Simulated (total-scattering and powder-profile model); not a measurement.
# G(r) of RhI₃ with X-rays and with neutrons

RhI₃, monoclinic, space group C2/m (No. 12); a = 6.866 Å, b = 11.893 Å, c = 7.108 Å and β = 107.1° (computed by DFT). Both functions were computed from this structure, cut at Q = 30 Å⁻¹.

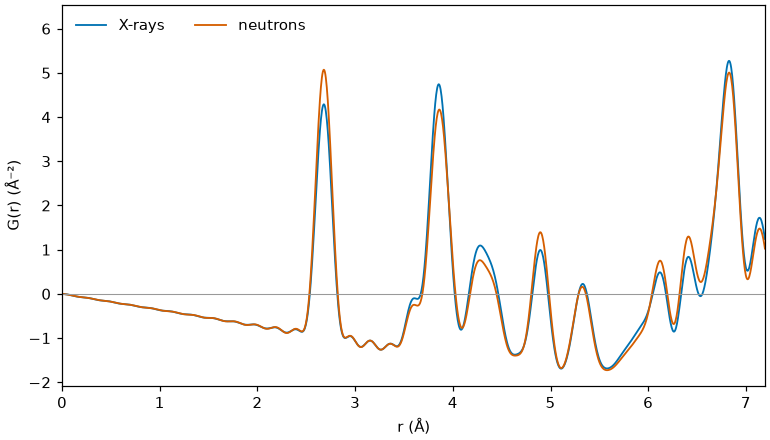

Every pair of atoms contributes at the same distance to both curves, but not with the same weight, since it counts by the product of what both atoms scatter. Rh–Rh pairs, nearest at 3.96 Å, have a weight of 0.78 with X-rays and 1.17 with neutrons (1 would be a pair of average scatterers). X-rays weigh atoms by their electrons (I 53 and Rh 45), neutrons by nuclear scattering lengths (I 5.3 fm and Rh 5.9 fm). The run says nothing on whether this crystal structure is the stable one.
